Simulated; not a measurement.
**The self-interstitial C_i (6-fold void) in C (Fd-3m) at charge −2**

Aim: the structure, spin and electronic states of C_i (6-fold void) in C (Fd-3m) with charge −2. The model is a cell of 128 host atoms with 1 C put in.

Main program and level: unnamed code; plane-wave PAW DFT, PBEsol; relaxation and single points of a defect supercell at fixed charge in a uniform background.

## Step 1: Starting point

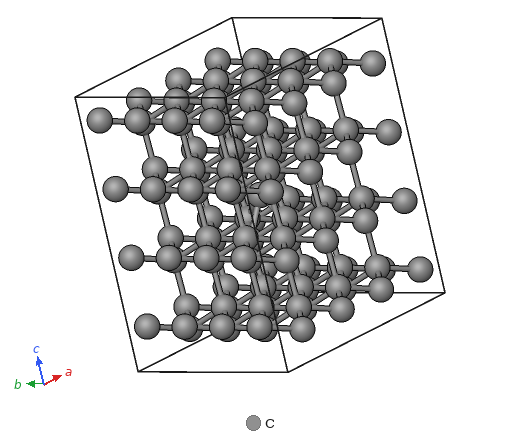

The starting structure, seen slightly off an axis (carbon grey).

The cell holds 129 atoms: 129 C. Cell: a = 10.052 Å, b = 10.052 Å, c = 10.052 Å, α = 60.0°, β = 60.0°, γ = 60.0°. It derives from C (space group Fd-3m). Nearest the centre at fractional (0.531, 0.156, 0.656): C129 at 0.00 Å, C72 at 1.47 Å, C71 at 1.47 Å, C77 at 1.47 Å, C79 at 1.47 Å, C78 at 1.47 Å, C70 at 1.47 Å, C46 at 2.31 Å. The cell carries charge −2.

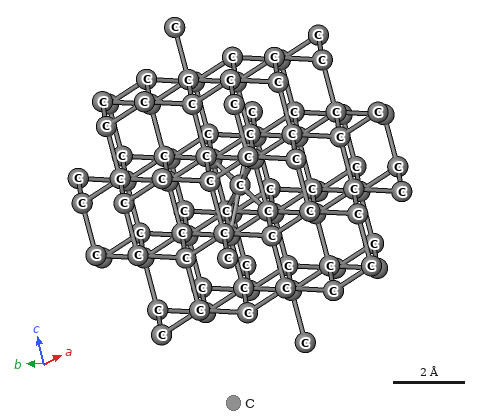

The atoms within 5 Å of the centre.

Screening for the image-charge correction: ε∞ = 5.87, ε0 = 5.87, from a response run on this crystal (DFPT, PBEsol) at that run's own cell.

The cell's shortest repeat is 10.1 Å.

## Step 2: Relaxing the atoms, PBEsol

Random displacements of about 0.05 Å break the site symmetry at the start, so that the relaxation can reach a distorted minimum if there is one. Forces are taken at one point at (¼, ¼, ¼). The cell holds 2 electrons more than the neutral one, with a uniform background that keeps it neutral on the whole.

qm2.relax/input.yaml

```yaml
crystal:
  lattice:
    - [0.0, 1.77688093, 1.77688093]
    - [1.77688093, 0.0, 1.77688093]
    - [1.77688093, 1.77688093, 0.0]
  atoms:
    - { symbol: C, position: [0.0, 0.0, 0.0] }
    - { symbol: C, position: [0.25, 0.25, 0.25] }
  supercell: [4, 4, 4]
  defects:
    - { interstitial: { symbol: C, position: [0.53125, 0.15625, 0.65625] } }
total_charge: -2
basis:
  ecutwfc: 420
  xc_grid: 2
hamiltonian:
  xc: pbesol
  pseudopotentials: { kind: paw, paw: { folder: soft_1 }, xc_functional: pbe }
kpoints:
  mp_grid: { grid: [1, 1, 1], shift: [0.25, 0.25, 0.25] }
scf:
  occupations: { method: fixed }
  max_iter: 60
output:
  forces: true
  charged_corrections: { epsilon: 5.87, static_epsilon: 5.87 }
relax:
  f_tol: 0.02
  max_steps: 80
  random_displacement: { amplitude: 0.05, seed: 7004 }
checkpoint:
  write: "../qm2.relax.run"
  compress: false
  write_wavefunctions: true
  write_every: 100000
```

Command:

```console
dft run input.yaml --threads 4 --pin off --max-ram 15073MiB --backend cpu --events-out ev --progress --plain --runs-dir out
```

Numbers of over 12 decimals in the logs are rounded to 6 here.

The log of the run:

```text
[... repeated set-up lines and file paths are left out, and long positions are rounded to six places ...]
Engine: dft, aarch64-unknown-linux-gnu
Pseudopotentials: kind: paw
Pseudopotential: C, paw, valence charge 4, recommended cutoff 420 eV (normal), soft_1/C.paw
Functional definition: PBEsol
  exchange = pbesol_x
  correlation = pbesol_c
Crystal: 129 atoms, lattice volume = 718.100 Å³
Basis set: ecut = 420 eV, 14163 PW (Γ), exchange–correlation on 144×144×144 points (8 copies of the dense FFT grid, shifted against one another)
Bands: 388, of which v1, the nominal top of the filled ones, is band 259 counted from 1 (258 counted from 0)
Symmetry: 1 space group operations
k-points: 1
Non-local potential: C, projectors of the file, l = 0: 2, l = 1: 2, l = 2: 1
PAW form: soft (Blöchl's): semilocal exchange-correlation on the pseudo side does not see the compensation charge
PAW frozen core: C, regenerated for the run's functional, and the local potential with it (the file was generated under x = pbe(κ = 0.804, μ = 0.219515), c = pbe(β = 0.066725))
PAW one-centre angular grid: C, 110 points (default); XC on 64 Gauss nodes
Initial density: superposition of atomic densities (chi_scale 0.1, normalization cell)
Initial wavefunctions: pseudopotential atomic-orbital guess
Functional: x = pbesol(κ = 0.804, μ = 0.123457), c = pbesol(β = 0.046)
SCF iter   1: F=—  HF=-31792.628907 eV  |F-HF|=—  |Δ(HF+E_count)|=         —  Δρ=1.41e-1  dr2=1.04e2  ethr=3.10e-3  ⟨swp⟩=4.0  Hψ=1319  notcnv=0  defer=120
preconditioner: auto → Resta (q_TF=auto, 2.584 Å⁻¹)  ε∞=4.3  [insulator: Δε(μ)=0.113 eV  Ē_g=17.262 eV  n_scr=180 (ndim 8)  ℏωp=31.5 eV  f_vac=0.000  ε∞_Penn≈4.3]
SCF iter   2: F=—  HF=-31765.346400 eV  |F-HF|=—  |Δ(HF+E_count)|=    2.73e1  Δρ=7.55e-2  dr2=2.99e1  ethr=3.10e-3  ⟨swp⟩=3.0  Hψ=669  notcnv=0  defer=125
SCF iter   3: F=—  HF=-31755.494303 eV  |F-HF|=—  |Δ(HF+E_count)|=    9.85e0  Δρ=2.48e-2  dr2=9.11e0  ethr=3.10e-3  ⟨swp⟩=3.0  Hψ=664  notcnv=0  defer=120
SCF iter   4: F=—  HF=-31754.004224 eV  |F-HF|=—  |Δ(HF+E_count)|=    1.49e0  Δρ=6.00e-3  dr2=1.66e-1  ethr=1.76e-3  ⟨swp⟩=3.0  Hψ=404  notcnv=0  defer=125
SCF iter   5: F=—  HF=-31754.078582 eV  |F-HF|=—  |Δ(HF+E_count)|=   7.44e-2  Δρ=4.95e-3  dr2=1.99e-1  ethr=3.20e-5  ⟨swp⟩=3.0  Hψ=659  notcnv=0  defer=127
SCF iter   6: F=—  HF=-31754.058807 eV  |F-HF|=—  |Δ(HF+E_count)|=   1.98e-2  Δρ=1.11e-3  dr2=1.19e-2  ethr=3.20e-5  ⟨swp⟩=3.0  Hψ=381  notcnv=0  defer=127
SCF iter   7: F=—  HF=-31754.058131 eV  |F-HF|=—  |Δ(HF+E_count)|=   6.76e-4  Δρ=6.66e-4  dr2=3.01e-3  ethr=2.29e-6  ⟨swp⟩=3.0  Hψ=533  notcnv=0  defer=127
SCF iter   8: F=—  HF=-31754.057255 eV  |F-HF|=—  |Δ(HF+E_count)|=   8.76e-4  Δρ=1.39e-4  dr2=9.88e-5  ethr=5.81e-7  ⟨swp⟩=2.0  Hψ=391  notcnv=0  defer=126
SCF iter   9: F=-31754.057269 eV  HF=-31754.057273 eV  |F-HF|=4.35e-6  |Δ(HF+E_count)|=   1.82e-5  Δρ=3.96e-5  dr2=8.61e-6  ethr=1.93e-9  ⟨swp⟩=3.0  Hψ=1223  notcnv=0
SCF 1 converged in 9 iterations: F = -31754.057269 eV  dr2 = 8.61e-6
  greatest PAW one-centre occupation: 0.725 electrons in one spin orbital (limit 2), on the C atom at site 128 (counted from 0), in its partial waves of l = 0
relax step   1: F+E_penalty+E_count = -31754.05726873 eV  Δ(F+E_penalty+E_count) = +0.000e0 eV  max|allowed force component| = 7.467e0 eV/Å  Δτ_max = 0.0000 Å  (9 SCF iters, dr2 threshold 1.00e-5 eV, accepted)
[... the SCF cycles and remarks between the steps are left out from here to the last step ...]
relax step   2: F+E_penalty+E_count = -31761.14185853 eV  Δ(F+E_penalty+E_count) = -7.085e0 eV  max|allowed force component| = 5.382e0 eV/Å  Δτ_max = 0.0676 Å  (6 SCF iters, dr2 threshold 1.00e-4 eV, accepted)
relax step   3: F+E_penalty+E_count = -31765.88214256 eV  Δ(F+E_penalty+E_count) = -4.740e0 eV  max|allowed force component| = 5.891e0 eV/Å  Δτ_max = 0.2000 Å  (6 SCF iters, dr2 threshold 1.00e-4 eV, accepted)
relax step   4: F+E_penalty+E_count = -31767.39633519 eV  Δ(F+E_penalty+E_count) = -1.514e0 eV  max|allowed force component| = 4.306e0 eV/Å  Δτ_max = 0.1925 Å  (6 SCF iters, dr2 threshold 1.00e-4 eV, accepted)
relax step   5: F+E_penalty+E_count = -31768.90360885 eV  Δ(F+E_penalty+E_count) = -1.507e0 eV  max|allowed force component| = 2.286e0 eV/Å  Δτ_max = 0.2000 Å  (6 SCF iters, dr2 threshold 1.00e-4 eV, accepted)
relax step   6: F+E_penalty+E_count = -31768.50792179 eV  Δ(F+E_penalty+E_count) = +3.957e-1 eV  max|allowed force component| = 5.172e0 eV/Å  Δτ_max = 0.1937 Å  (6 SCF iters, dr2 threshold 1.00e-4 eV, rejected (line search))
relax step   7: F+E_penalty+E_count = -31769.36474582 eV  Δ(F+E_penalty+E_count) = -4.611e-1 eV  max|allowed force component| = 7.480e-1 eV/Å  Δτ_max = 0.0968 Å  (8 SCF iters, accepted)
relax step   8: F+E_penalty+E_count = -31769.52718125 eV  Δ(F+E_penalty+E_count) = -1.624e-1 eV  max|allowed force component| = 9.407e-1 eV/Å  Δτ_max = 0.1000 Å  (5 SCF iters, dr2 threshold 5.99e-5 eV, accepted)
relax step   9: F+E_penalty+E_count = -31769.67823217 eV  Δ(F+E_penalty+E_count) = -1.511e-1 eV  max|allowed force component| = 1.761e0 eV/Å  Δτ_max = 0.1445 Å  (5 SCF iters, dr2 threshold 9.47e-5 eV, accepted)
relax step  10: F+E_penalty+E_count = -31769.84496623 eV  Δ(F+E_penalty+E_count) = -1.667e-1 eV  max|allowed force component| = 1.372e0 eV/Å  Δτ_max = 0.0359 Å  (5 SCF iters, dr2 threshold 1.00e-4 eV, accepted)
relax step  11: F+E_penalty+E_count = -31770.81639005 eV  Δ(F+E_penalty+E_count) = -9.714e-1 eV  max|allowed force component| = 1.759e0 eV/Å  Δτ_max = 0.2000 Å  (6 SCF iters, dr2 threshold 1.00e-4 eV, accepted)
relax step  12: F+E_penalty+E_count = -31770.17383625 eV  Δ(F+E_penalty+E_count) = +6.426e-1 eV  max|allowed force component| = 5.095e0 eV/Å  Δτ_max = 0.1949 Å  (6 SCF iters, dr2 threshold 1.00e-4 eV, rejected (line search))
relax step  13: F+E_penalty+E_count = -31771.26556604 eV  Δ(F+E_penalty+E_count) = -4.492e-1 eV  max|allowed force component| = 8.832e-1 eV/Å  Δτ_max = 0.0974 Å  (8 SCF iters, accepted)
relax step  14: F+E_penalty+E_count = -31771.12747102 eV  Δ(F+E_penalty+E_count) = +1.381e-1 eV  max|allowed force component| = 4.089e0 eV/Å  Δτ_max = 0.0705 Å  (5 SCF iters, dr2 threshold 1.00e-4 eV, rejected (line search))
relax step  15: F+E_penalty+E_count = -31771.30443005 eV  Δ(F+E_penalty+E_count) = -3.886e-2 eV  max|allowed force component| = 2.681e-1 eV/Å  Δτ_max = 0.0343 Å  (7 SCF iters, accepted)
relax step  16: F+E_penalty+E_count = -31771.31709296 eV  Δ(F+E_penalty+E_count) = -1.266e-2 eV  max|allowed force component| = 2.150e-1 eV/Å  Δτ_max = 0.0500 Å  (6 SCF iters, dr2 threshold 6.62e-6 eV, accepted)
relax step  17: F+E_penalty+E_count = -31771.32321479 eV  Δ(F+E_penalty+E_count) = -6.122e-3 eV  max|allowed force component| = 1.061e-1 eV/Å  Δτ_max = 0.0092 Å  (5 SCF iters, dr2 threshold 4.26e-6 eV, accepted)
relax step  18: F+E_penalty+E_count = -31771.32436855 eV  Δ(F+E_penalty+E_count) = -1.154e-3 eV  max|allowed force component| = 6.300e-2 eV/Å  Δτ_max = 0.0087 Å  (4 SCF iters, dr2 threshold 2.74e-6 eV, accepted)
relax step  19: F+E_penalty+E_count = -31771.32481656 eV  Δ(F+E_penalty+E_count) = -4.480e-4 eV  max|allowed force component| = 3.954e-2 eV/Å  Δτ_max = 0.0084 Å  (5 SCF iters, dr2 threshold 9.66e-7 eV, accepted)
relax step  20: F+E_penalty+E_count = -31771.32498890 eV  Δ(F+E_penalty+E_count) = -1.723e-4 eV  max|allowed force component| = 4.082e-2 eV/Å  Δτ_max = 0.0057 Å  (5 SCF iters, dr2 threshold 5.51e-7 eV, accepted)
relax step  21: F+E_penalty+E_count = -31771.32513535 eV  Δ(F+E_penalty+E_count) = -1.464e-4 eV  max|allowed force component| = 4.436e-2 eV/Å  Δτ_max = 0.0053 Å  (4 SCF iters, dr2 threshold 6.56e-7 eV, accepted)
relax step  22: F+E_penalty+E_count = -31771.32538892 eV  Δ(F+E_penalty+E_count) = -2.536e-4 eV  max|allowed force component| = 3.772e-2 eV/Å  Δτ_max = 0.0100 Å  (4 SCF iters, dr2 threshold 1.97e-6 eV, accepted)
relax step  23: F+E_penalty+E_count = -31771.32550259 eV  Δ(F+E_penalty+E_count) = -1.137e-4 eV  max|allowed force component| = 3.508e-2 eV/Å  Δτ_max = 0.0088 Å  (5 SCF iters, dr2 threshold 1.03e-6 eV, accepted)
relax step  24: F+E_penalty+E_count = -31771.32552938 eV  Δ(F+E_penalty+E_count) = -2.678e-5 eV  max|allowed force component| = 6.206e-2 eV/Å  Δτ_max = 0.0033 Å  (4 SCF iters, dr2 threshold 8.90e-7 eV, accepted)
relax step  25: F+E_penalty+E_count = -31771.32557191 eV  Δ(F+E_penalty+E_count) = -4.253e-5 eV  max|allowed force component| = 1.659e-2 eV/Å  Δτ_max = 0.0030 Å  (3 SCF iters, dr2 threshold 3.33e-6 eV, accepted)
iter 1 solved again at ethr=5.96e-10 eV; its pass at ethr=3.10e-3 eV (dr2=3.09e-6 eV) is discarded
SCF iter   1: F=—  HF=-31771.325569 eV  |F-HF|=—  |Δ(HF+E_count)|=         —  Δρ=1.79e-5  dr2=3.10e-6  ethr=5.96e-10  ⟨swp⟩=1.0  Hψ=868  notcnv=0  defer=120
SCF iter   2: F=—  HF=-31771.325574 eV  |F-HF|=—  |Δ(HF+E_count)|=   5.11e-6  Δρ=7.90e-6  dr2=3.43e-7  ethr=5.96e-10  ⟨swp⟩=3.0  Hψ=393  notcnv=0  defer=120
SCF iter   3: F=-31771.325574 eV  HF=-31771.325574 eV  |F-HF|=2.27e-8  |Δ(HF+E_count)|=   4.49e-8  Δρ=4.49e-6  dr2=9.34e-8  ethr=1.93e-11  ⟨swp⟩=5.0  Hψ=909  notcnv=0
SCF 26 converged in 3 iterations: F = -31771.325574 eV  dr2 = 9.34e-8
relax step  26: F+E_penalty+E_count = -31771.32557372 eV  Δ(F+E_penalty+E_count) = -1.814e-6 eV  max|allowed force component| = 1.820e-2 eV/Å  Δτ_max = 0.0000 Å  (3 SCF iters, accepted)
NSCF: frozen V_eff on 1 k-points
the band table was solved once a step of the walk had ended and its energy, with any forces and stress, was formed, with the checks that follow a solve (1857 applications of the Hamiltonian). They found nothing against the state; [...]
SCF converged after 3 iterations
Free energy (F): -31771.325574 eV
Harris-Foulkes:  -31771.325574 eV  (|F-HF|=2.27e-8)
Internal energy: -31771.325574 eV  (E = F + TS)
E sigma→0 (E₀):  -31771.325574 eV
Fermi energy:    16.983862 eV
--- Per-component energies (eV) ---
  E_band       = 2383.532600
  E_kinetic    = 11730.454578
  E_local      = -7096.245199  (includes V_loc(G=0)·N_el)
  E_nonlocal   = 2980.915104
  E_hartree    = 1710.832257
  E_xc         = -6160.490285
  E_vxc        = -7634.647451  (∫ρ·V_xc dr)
  E_paw        = -12403.558153  (= ΣΔE_a)
  E_vpaw       = -1018.610658  (= ΣTr[D̂ρ^β])
  E_aug_tail   = 0.002611  (compensation charges beyond the density's cutoff)
  E_ewald      = -22535.958450
  E_core_change = 2.721963  (= ΣΔE_core)
  E_smearing   = -0.000000  (= −TS)
  E_closure    = -0.000000  (closes the sum)
  E_deformation_potential = -43.957295  (in the stress; not in F)
  Σ components = -31771.325574   (vs F -31771.325574, Δ=0.00e0)
--- Forces (eV/Å), atoms counted from 1 ---
  atom   1  C      0.00210226    -0.00013240    -0.00004398
  atom   2  C      0.00100062    -0.00035822     0.00049731
  [... 37 atoms left out ...]
  atom  40  C      0.00121091    -0.00130102     0.00176593
  [... 5 atoms left out ...]
  atom  46  C      0.00030016    -0.00262526    -0.00419575
  atom  47  C      0.00120015    -0.00088239    -0.00213074
  [... 22 atoms left out ...]
  atom  70  C     -0.00327124     0.00365353     0.00081169
  atom  71  C     -0.00171081     0.00159889    -0.00196563
  atom  72  C      0.00004261    -0.00093624    -0.00018458
  [... 4 atoms left out ...]
  atom  77  C     -0.00274640    -0.01820444     0.00306737
  atom  78  C     -0.00251622     0.00239894     0.00084517
  atom  79  C     -0.00030926     0.00144604     0.00004875
  [... 49 atoms left out ...]
  atom 129  C      0.00182034     0.01708659     0.00044232
  max |Σ_I F_I| component: 1.70e-4 eV/Å
--- Charged-cell corrections in eV (Makov–Payne, q = -2.000 e, ε = 5.870) ---
  F (periodic)     = -31771.325574  (uncorrected; the corrections below are reported, never added to it)
  E_corr1          = +1.582420  (monopole, q²α_M/2εL)
  F Makov-Payne    = -31769.743154  (F + E_corr1; no measured alignment; for a localised charge, not one spread in a band: unchecked)
  no potential alignment in this run, which stands beside a crystal: run the host's input off dft write-host-input, and read the two finished runs by dft place-levels (neither reads a slab, a wire or a sheet, whose cell leaves a vacuum)
--- Band table (eV) ---
  k-point 0: bands = ["-8.0693", "-7.2015", "-6.6460", "-6.6335", [... 380 left out ...] "24.5039", "24.5381", "24.5534", "24.5769"]
--- Relaxed structure (26 steps of the walk, 23 accepted, 0 SCFs on fresh bases) ---
  F+E_penalty+E_count = -31771.32557372 eV   max|allowed force component| = 1.820e-2 eV/Å
  atoms:
    - { symbol: C, position: [0.000272, 0.000147, 0.000737] }
    - { symbol: C, position: [0.062606, 0.062934, 0.063078] }
    [... 37 atoms left out ...]
    - { symbol: C, position: [0.316803, 0.062256, 0.809832] }
    [... 5 atoms left out ...]
    - { symbol: C, position: [0.291441, 0.327445, 0.553149] }
    - { symbol: C, position: [0.254748, 0.251266, 0.742402] }
    [... 22 atoms left out ...]
    - { symbol: C, position: [0.579099, 0.040096, 0.579583] }
    - { symbol: C, position: [0.505419, -0.011289, 0.759202] }
    - { symbol: C, position: [0.566154, 0.057182, 0.819431] }
    [... 4 atoms left out ...]
    - { symbol: C, position: [0.455045, 0.292927, 0.455532] }
    - { symbol: C, position: [0.579059, 0.301507, 0.579539] }
    - { symbol: C, position: [0.505288, 0.246521, 0.759172] }
    [... 49 atoms left out ...]
    - { symbol: C, position: [0.546283, 0.203563, 0.546666] }
```

Wall time 5.4 min (4 threads of Arm Neoverse V1, shared host); peak memory 1.9 GiB.

Step by step (22 of 26):

| step | energy less that of the first step (eV) | largest force component (eV/Å) |
| --- | --- | --- |
| 1 | 0.0000 | 7.4667 |
| 2 | -7.0846 | 5.3824 |
| 3 | -11.8249 | 5.8913 |
| 5 | -14.8463 | 2.2861 |
| 6 | -14.4507 | 5.1719 |
| 7 | -15.3075 | 0.7480 |
| 8 | -15.4699 | 0.9407 |
| 9 | -15.6210 | 1.7607 |
| 11 | -16.7591 | 1.7586 |
| 12 | -16.1166 | 5.0953 |
| 13 | -17.2083 | 0.8832 |
| 14 | -17.0702 | 4.0894 |
| 15 | -17.2472 | 0.2681 |
| 16 | -17.2598 | 0.2150 |
| 18 | -17.2671 | 0.0630 |
| 19 | -17.2675 | 0.0395 |
| 20 | -17.2677 | 0.0408 |
| 21 | -17.2679 | 0.0444 |
| 22 | -17.2681 | 0.0377 |
| 24 | -17.2683 | 0.0621 |
| 25 | -17.2683 | 0.0166 |
| 26 | -17.2683 | 0.0182 |

Relaxation steps 6, 12, 14 were tried and not accepted.

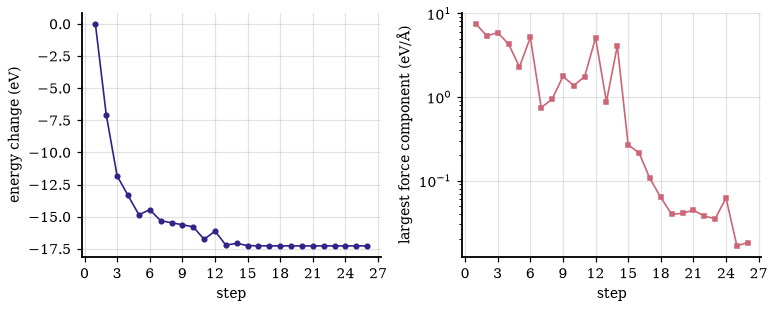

Energy and largest force along the relaxation.

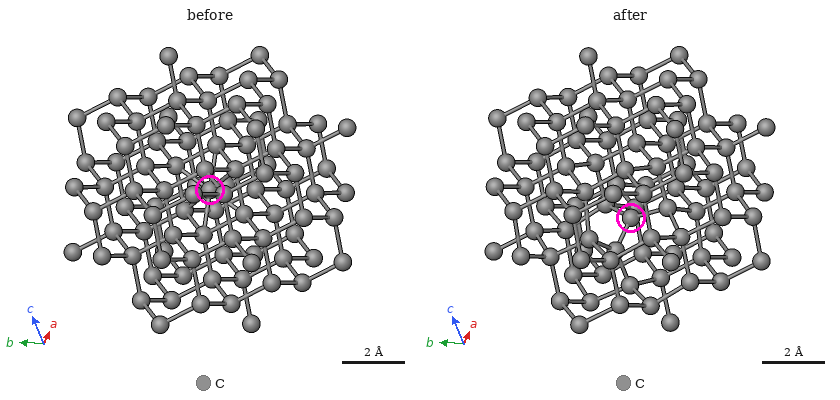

Before and after: the atoms that start within 5 Å of the centre. C129, which moves most, is ringed if it is among them.

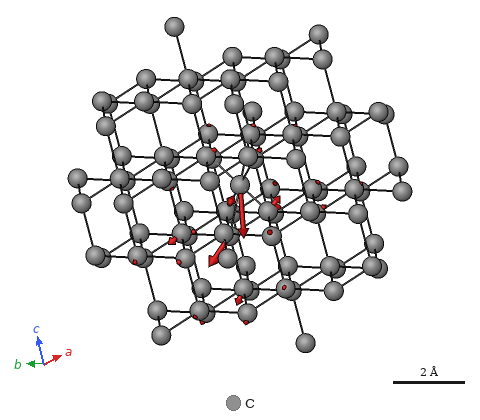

Displacements in the relaxation from the typed sites near the centre, exaggerated, the mean shift taken out; the longest in the cell stands for 0.92 Å.

The atoms that moved most (Å, from the sites as typed, ahead of the random displacement, the mean shift of all atoms taken out):

| atom | dx | dy | dz | length |
| --- | --- | --- | --- | --- |
| C129 | -0.440 | -0.672 | 0.442 | 0.917 |
| C77 | -0.008 | -0.636 | -0.015 | 0.636 |
| C78 | 0.045 | 0.238 | 0.039 | 0.246 |
| C70 | -0.035 | 0.239 | -0.042 | 0.245 |
| C46 | 0.042 | -0.217 | -0.044 | 0.225 |
| C76 | -0.038 | -0.217 | 0.035 | 0.223 |
| C71 | -0.012 | 0.104 | -0.043 | 0.113 |
| C79 | 0.043 | 0.102 | 0.012 | 0.112 |

The largest force component ends at 0.0182 eV/Å, within the tolerance of 0.02 eV/Å. The energy fell by 17.27 eV, counted from the randomly displaced start.

Neighbours of C129 at the end:

| atom | distance (Å) |
| --- | --- |
| C77 | 1.296 |
| C70 | 1.393 |
| C78 | 1.395 |
| C109 | 2.187 |
| C79 | 2.187 |
| C101 | 2.189 |
| C71 | 2.189 |
| C76 | 2.200 |
| C46 | 2.200 |

Among the bonds that opened: C77–C70 1.54 to 2.19 Å; C77–C78 1.54 to 2.21 Å.

[end of part 1 of 2]

[Logs are printed without paths, hosts, clocks, repeated set-up lines and the standing remarks that a program may print on its own settings, such as how far it seeks lower states.]

[Hosts, paths, dates, database ids (printed as entryN), source tags and the programs' standing remarks are cut or masked in the printed files.]

[A defect's name tells the site on which it was built; relaxed atoms can leave that site.]

[For some hosts the program warned that the k-mesh of the response run may be too coarse for force constants and the static dielectric constant; such warnings are not shown here.]
